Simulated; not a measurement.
Single-point calculation of CH6BFGe

CH6BFGe, computed with RKS revPBE-D4/def2-TZVPP.

The geometry comes from this level: PBE0-D4/def2-TZVP.

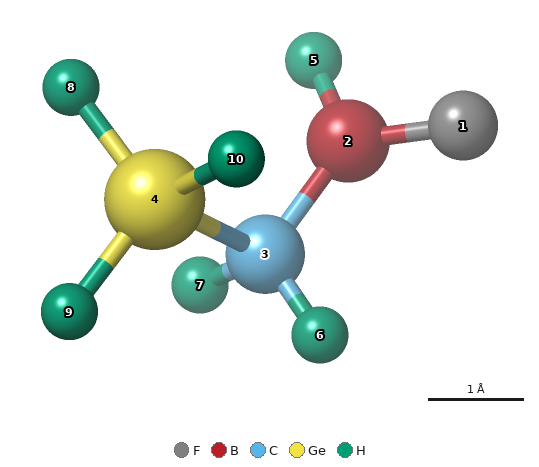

*The input geometry (ball-and-stick view, seen at a tilt; atoms are numbered from 1 in the order of the input). Sticks mark near contacts.*

### The input
```yaml
crystal:
  periodic: [false, false, false]
  atoms:
    - {symbol: F, position_ang: [-1.317283, 0.118379, 2.065658]}
    - {symbol: B, position_ang: [-1.331887, 0.284242, 0.746160]}
    - {symbol: C, position_ang: [-0.083111, 0.823511, 0.026010]}
    - {symbol: Ge, position_ang: [1.011220, -0.710473, -0.577676]}
    - {symbol: H, position_ang: [-2.335232, -0.053196, 0.178653]}
    - {symbol: H, position_ang: [0.564632, 1.426423, 0.666647]}
    - {symbol: H, position_ang: [-0.328502, 1.372269, -0.885840]}
    - {symbol: H, position_ang: [0.192616, -1.607559, -1.520008]}
    - {symbol: H, position_ang: [2.237151, -0.169832, -1.330399]}
    - {symbol: H, position_ang: [1.473597, -1.534764, 0.633591]}
basis:
  gaussian: {orbitals: def2-TZVPP}
hamiltonian: {xc: {name: revPBE}, dispersion: d4}
output: {orbitals: {seedname: orbitals}}
```

Run on 4 threads of Oxide Virtual Turin-like, 27 GiB of memory available, shared host.

### What the program printed
```
Functional definition: revPBE
  name "revPBE"
  cite "Zhang & Yang, Phys. Rev. Lett. 80, 890 (1998) doi:10.1103/PhysRevLett.80.890"
  cite "Perdew, Burke & Ernzerhof, Phys. Rev. Lett. 77, 3865 (1996) doi:10.1103/PhysRevLett.77.3865"
  parameter kappa = 1.245
  parameter beta = 0.06672455060314922
  exchange = pbe_x(kappa = kappa, mu = beta*pi^2/3)
  correlation = pbe_c(beta = beta)
1217 factors; their error is unknown
mean field evaluation 1: about -61034.2762 eV, gradient 6.8e1 eV
mean field evaluation 2: about -61019.0912 eV, gradient 9.8e1 eV
mean field evaluation 4: about -61043.5858 eV, gradient 3.6e0 eV
mean field evaluation 8: about -61043.6182 eV, gradient 1.5e-1 eV
mean field evaluation 16: about -61043.5957 eV, gradient 4.6e-4 eV
mean field -61043.59566577 eV, -2243.3107638820 hartree, gradient 6.6e-5 eV, S^2 0.000000; 0 other end points of the search recorded, 0 dependent functions left out
reference -61043.59572207 eV, -2243.3107659510 hartree; 29, 29 occupied and 196, 196 virtual orbitals, 1217 factors
Total energy: -61044.11571924 eV, -2243.3298754945 hartree
```

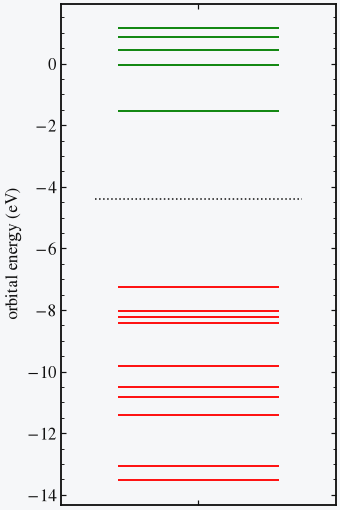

*Orbital energies near the frontier; the dotted line parts filled from empty levels, and levels within 0.02 eV of each other stand side by side.*

Highest filled −7.26 eV, lowest empty −1.54 eV, 5.72 eV apart.

### Summary

```csv
quantity,value
outcome,converged
total energy,−61044.1157 eV
mean-field energy,−61043.5957 eV
dispersion energy,−0.5200 eV
SCF solution under orbital rotations,stable
HOMO,−7.26 eV
LUMO,−1.54 eV
wall time,2.6 s (CPU time 8.4 s)
peak memory,0.27 GiB
```
